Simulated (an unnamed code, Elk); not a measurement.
## Cost against accuracy in the optics of PbO2 (model structure)

Aim: to see which settings the spectrum of PbO2 (model structure) depends on, and what each costs. The cell was made here by substitution or stacking, whether or not such a phase is known. The cell is first relaxed with the unnamed code.

Program: Elk 11.2.3 (patched build). Level of theory: DFT, PBE, all-electron APW+lo, Dirac cores, scalar-relativistic bands, independent-particle optical response without local fields. Results are calculated unless marked as measured.

### 1. The starting structure

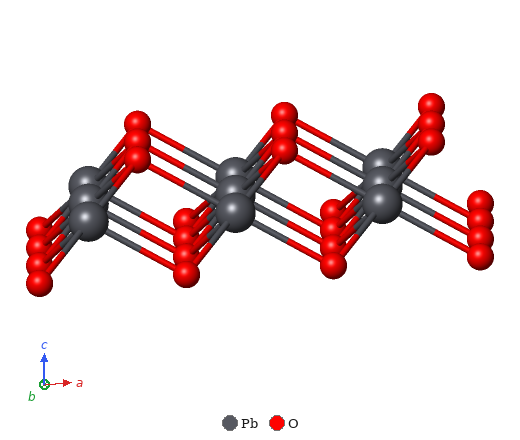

The starting structure, seen nearly edge on (lead dark grey, oxygen red). 3×3×1 cells are drawn. Bonds to atoms that aren't drawn are left out. Some periodic images of atoms are drawn too.

The cell holds 3 atoms: 1 Pb and 2 O. Cell: a = 3.309 Å, b = 3.309 Å, c = 27.956 Å, α = 90.0°, β = 90.0°, γ = 60.0°. All Sn replaced by Pb in a single layer of SnO2. Vacuum lies along c. The height across the vacuum is the one that the program set for its solve, not the one typed.

### 2. Relaxation

Spectra hang on bond lengths, so the cell is first brought to its minimum.

This step: DFT, PBE, plane-wave PAW, default files, scalar-relativistic, relaxation (unnamed code).

File input.yaml:

```yaml
crystal:
  lattice:
    - [3.3093720308, -2.9e-09, 0.0]
    - [1.6546860179, 2.8660002478, 0.0]
    - [0.0, 0.0, 18.03074667]
  atoms:
    - { symbol: Pb, position: [0.3333333333, 0.3333333333, 0.5] }
    - { symbol: O, position: [0.0, 0.0, 0.44237743] }
    - { symbol: O, position: [0.6666666667, 0.6666666667, 0.55762257] }
  periodic: [true, true, false]
kpoints:
  mp_grid: { grid: [8, 8, 1] }
scf:
  occupations: { method: fermi_dirac, width: 0.05 }
hamiltonian:
  xc: pbe
output:
  forces: true
  stress: true
relax:
  f_tol: 0.02
  max_steps: 50
  cell: {}
```

Started as:

```sh
dft run input.yaml --threads 4 --pin off --max-ram 8192MiB --backend cpu --events-out ev --progress --plain --runs-dir out
```

Numbers of over 12 decimals in the logs are rounded to 6 here.

Log:

```text
[...]
F+E_penalty+E_count = -13038.43642464 eV   max|allowed force component| = 4.060e-4 eV/Å   (the final SCF, on the basis selected at the relaxed cell)
  cell:  # Å, volume = 282.0619 Å³
    - [3.413266, -2.9842096900099126e-9, 0]
    - [1.706633, 2.955975, 0]
    - [0, 0, 27.955912]
  atoms:
    - { symbol: Pb, position: [0.333333, 0.333333, 0.322485] }
    - { symbol: O, position: [4.445069802297694e-19, 0, 0.284500] }
    - { symbol: O, position: [0.666667, 0.666667, 0.360471] }
[key lines of the parts left out:]
SCF converged after 5 iterations
Free energy (F): -13038.436425 eV
Fermi energy:    -7.365868 eV
P = ½ c Tr σ = 0.0266 N/m
```

Elapsed: 5.5 s, on 4 threads of Arm Neoverse V2, shared host; peak memory 0.51 GiB.

With the open boundary the program solves in a cell lengthened to 28.0 Å along the normal; volumes below are of that cell.

The steps of the relaxation:

```tsv
step	energy less that of the first step (eV)	largest force component (eV/Å)	volume (Å³)
1	0.0000	0.8318	265.15
2	-0.1234	0.0346	279.37
3	-0.1233	0.0228	281.21
4	-0.1234	0.0028	281.12
5*	-0.1357	0.0017	281.12
6	-0.1355	0.0004	282.06
7*	-0.1359	0.0004	282.06
```

Relaxation steps marked * repeat the geometry before them on a plane-wave basis chosen anew for their cell, so energy and pressure can jump there.

The run keeps the 12 symmetry operations that it works with, so distortions that break them were not tested.

```tsv
cell as run	before	after	change
a (Å)	3.309	3.413	+3.1 %
b (Å)	3.309	3.413	+3.1 %
```

The atoms that moved most (Å, along periodic axes as changes of fractional coordinates times the final cell, across vacuum about the mean position):

```tsv
atom	dx	dy	dz	length
O3	0.000	0.000	0.023	0.023
O2	0.000	0.000	-0.023	0.023
```

The relaxed structure:

```xyz
3
Lattice="3.4133 0.0000 0.0000 1.7066 2.9560 0.0000 0.0000 0.0000 27.9559" Properties=species:S:1:pos:R:3
Pb    1.7066    0.9853    9.0154
O     0.0000    0.0000    7.9534
O     3.4133    1.9706   10.0773
```

The relaxation ends with a largest force component of 4.1e-4 eV/Å.

### 3. Ground state

The self-consistent density comes first; it also tells whether there is a gap, which decides the occupations and the need for a Drude term.

This step: DFT, PBE, all-electron APW+lo, Dirac cores, scalar-relativistic bands, ground state (Elk 11.2.3 (patched build)).

The cell differs from the one that the last finished run ended in (c 27.956 → 18.031 Å).

File elk.in:

```
tasks
  0
  120

xctype
  20

nempty
  30

lorbcnd
  .true.

rgkmax
  7.0

swidth
  0.0018375

maxscl
  100

epsengy
  1e-05

sppath
  './'

avec
  6.450137400574 -0.000000005671 0.000000000000
  3.225068705198 5.585982843961 0.000000000000
  0.000000000000 0.000000000000 34.073173028808

atoms
  2
  'Pb.in'
  1
  0.333333333333 0.333333333333 0.500000000000   0.000 0.000 0.000
  'O.in'
  2
  0.000000000000 1.000000000000 0.441104628000   0.000 0.000 0.000
  0.666666666667 0.666666666667 0.558895372000   0.000 0.000 0.000

ngridk
  19 19 1
```

Started as:

```sh
OMP_NUM_THREADS=4 elk
```

Log:

```text
┌─────────────────────────┐
│ Elk code version 11.2.3 │
└─────────────────────────┘

All units are atomic (Hartree, Bohr, etc.)

┌─────────────────────────────────────────────────┐
│ Ground-state run starting from atomic densities │
└─────────────────────────────────────────────────┘

Lattice vectors :
   6.450137401     -0.5671000000E-08   0.000000000
   3.225068705       5.585982844       0.000000000
   0.000000000       0.000000000       34.07317303

Reciprocal lattice vectors :
  0.9741165054     -0.5624064278       0.000000000
[...]
species : 2 (O)
   atom 1                    :    7.148125037     ( -0.2022144536E-06)
   atom 2                    :    7.148125037     ( -0.2022144536E-06)
 total in muffin-tins        :    94.05121574
 total calculated charge     :    97.99285428
 total charge                :    98.00000000
 error                       :   0.7145721771E-02

┌──────────────────────────────┐
│ Self-consistent loop stopped │
└──────────────────────────────┘

Warning : core states of species 1 leak from the muffin-tin :   0.3967829424E-02

Warning : the occupied levels lie far from the species files' linearisation energy :   0.4275417479

Wrote STATE.OUT
[key lines of the parts left out:]
total energy                :     -21079.093746156
```

Numbers from this step:

* total energy: -21079 Ha
* Fermi energy: -4.670 eV
* DOS at the Fermi level: 8.84e-6 states/eV/cell
* gap on the k-mesh: 1.289 eV
* direct gap on the mesh: 1.652 eV

There is a gap, 1.29 eV on this mesh (points off the mesh can give less), so no carriers' term is needed.

### 4. Independent particles

With the density converged, the vertical transitions are summed over the zone.

This step: DFT, PBE, all-electron APW+lo, Dirac cores, scalar-relativistic bands, independent-particle optical response without local fields (Elk 11.2.3 (patched build)).

Edit elk.in of step 3 so:

```diff
@@ -1,4 +1,7 @@
 tasks
-  0
-  120
+  121
+
+optcomp
+  1 1
+  3 3
 
@@ -17,9 +20,7 @@
 swidth
-  0.0018375
+  0.0036749
 
-maxscl
-  100
-
-epsengy
-  1e-05
+wplot
+  400 100 0
+  0.0 0.55124
```

Started as:

```sh
OMP_NUM_THREADS=4 elk
```

Log:

```text
┌─────────────────────────────────┐
│ Elk code version 11.2.3 started │
└─────────────────────────────────┘

Info(readinput): the functional depends on the density's gradient
 muffin-tin radial points multiplied by    2.00000
 (not where nrmtscf is given)

┌────────────────────┐
│ Current task : 121 │
└────────────────────┘
Info(checkmt): changed muffin-tin radius of species 1 (Pb) from   2.8000 to   2.5445
Info(checkmt): changed muffin-tin radius of species 2 (O) from   1.8000 to   1.6358

Info(findsymcrys): atomic basis shift (lattice) :
  0.6666666667      0.6666666667      0.5000000000
See GEOMETRY.OUT for new atomic positions

Info(dielectric):
 dielectric tensor written to EPSILON_ij.OUT
 optical conductivity written to SIGMA_ij.OUT
 for components
  i = 1, j = 1
  i = 3, j = 3

┌──────────────────┐
│ Elk code stopped │
└──────────────────┘
```

This step gave:

```
static polarisability along x : 2.129 Å
strongest absorbance peak     : 6.855 eV
peak absorbance               : 16.31 %
```

The absorbance of the free sheet, E ∥ x has structure finer than the step of the table below, so its rows give means over 1 eV, whole bins alone (the curve runs from 0 to 15.0 eV). Peaks (eV: height): 5.8: 11.1, 6.9: 16.3, 11.4: 8.11, 13.9: 6.21.

Values under the direct gap are tails of Lorentzian lines. The absorbance of the free sheet, E ∥ x by photon energy; means over each step:

```tsv
photon energy (eV)	absorbance of the free sheet, E ∥ x (%)
1	0.0266
2	0.705
3	3.80
4	3.76
5	4.88
6	9.62
7	11.2
8	4.03
9	3.01
10	4.10
11	6.25
12	5.47
13	4.80
14	5.43
```

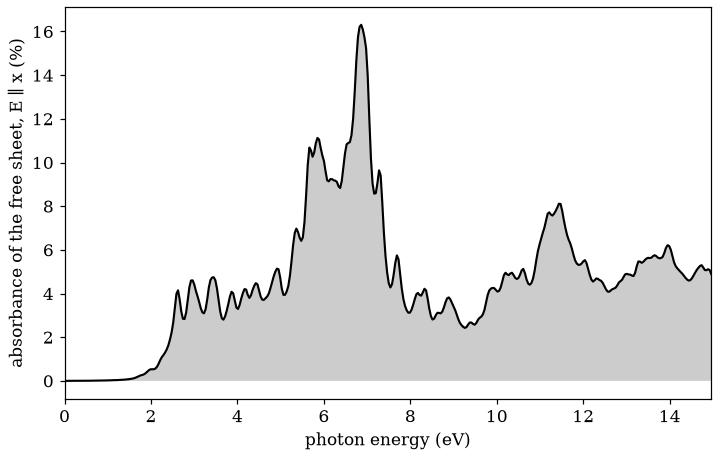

Absorbance of the free sheet, E ∥ x, plotted against photon energy.

### 5. RPA with local fields

The induced potential is part of this response.

This step: DFT, PBE, all-electron APW+lo, Dirac cores, scalar-relativistic bands, RPA, optical limit (Elk 11.2.3 (patched build)).

Edit elk.in of step 4 so:

```diff
@@ -1,3 +1,9 @@
 tasks
-  121
+  320
+
+fxctype
+  1
+
+gmaxrf
+  2.2
```

Started as:

```sh
OMP_NUM_THREADS=4 elk
```

Log:

```text
┌─────────────────────────────────┐
│ Elk code version 11.2.3 started │
└─────────────────────────────────┘

Info(readinput): the functional depends on the density's gradient
 muffin-tin radial points multiplied by    2.00000
 (not where nrmtscf is given)

┌────────────────────┐
│ Current task : 320 │
└────────────────────┘
Info(checkmt): changed muffin-tin radius of species 1 (Pb) from   2.8000 to   2.5445
Info(checkmt): changed muffin-tin radius of species 2 (O) from   1.8000 to   1.6358

Info(findsymcrys): atomic basis shift (lattice) :
  0.6666666667      0.6666666667      0.5000000000
See GEOMETRY.OUT for new atomic positions
```

The run was cut off at its time limit.

### 6. Loss at finite momentum

At finite momentum transfer the loss function −Im 1/ε shows plasmons and single-particle transitions.

This step: DFT, PBE, all-electron APW+lo, Dirac cores, scalar-relativistic bands, RPA, finite momentum transfer (Elk 11.2.3 (patched build)).

Edit elk.in of step 5 so:

```diff
@@ -9,5 +9,4 @@
 
-optcomp
-  1 1
-  3 3
+vecql
+  0.263157894737 0.000000000000 0.000000000000
 
@@ -30,3 +29,3 @@
   400 100 0
-  0.0 0.55124
+  0.0 1.10248
```

Started as:

```sh
OMP_NUM_THREADS=4 elk
```

Log:

```text
┌─────────────────────────────────┐
│ Elk code version 11.2.3 started │
└─────────────────────────────────┘

Info(readinput): the functional depends on the density's gradient
 muffin-tin radial points multiplied by    2.00000
 (not where nrmtscf is given)

Info(elk): several copies of Elk may be running in this path
(this could be intentional, or result from a previous crash,
 or arise from an incorrect MPI compilation)

┌────────────────────┐
│ Current task : 320 │
└────────────────────┘
Info(checkmt): changed muffin-tin radius of species 1 (Pb) from   2.8000 to   2.5445
Info(checkmt): changed muffin-tin radius of species 2 (O) from   1.8000 to   1.6358

Info(findsymcrys): atomic basis shift (lattice) :
  0.6666666667      0.6666666667      0.5000000000
See GEOMETRY.OUT for new atomic positions
```

The run was cut off at its time limit.

### 7. Summary of results

| Property | Result |
| --- | --- |
| static polarisability along x | 2.13 Å |
| strongest absorbance peak | 6.85 eV |
| peak absorbance | 16.3 % |

In words: In the base run the highest peak of the absorbance is 16.3 % of normally incident light, at 6.85 eV (E ∥ x, up to 15 eV). Excitons and phonon-assisted transitions are missing, and so are local fields; PBE gaps are as a rule too small, which pulls the onset down and the polarisability up, while the missing spin-orbit coupling works the other way with such heavy atoms. Spin-orbit coupling is left out although heavy atoms are present. The sum runs over mesh points, so small or evenly spaced maxima can still be ripples of the mesh. In the base run the cell is 18.0 Å high, and the in-plane polarisability is (ε − 1) times that height over 4π; a run in another cell uses its own height. The mesh misses the corner K of the hexagonal zone, so gaps read from it can be too wide where band edges lie there. Besides steps told in other documents, this task had 3 steps that ran out of time; those not told in a step above aren't shown.

[Machine, clock and banner lines and Python warnings are left out of the logs.]

[Logs are printed without paths, hosts, clocks, repeated set-up lines and the standing remarks that a program may print on its own settings, such as how far it seeks lower states.]

[Hosts, paths, dates, database ids (printed as entryN), source tags and the programs' standing remarks are cut or masked in the printed files.]
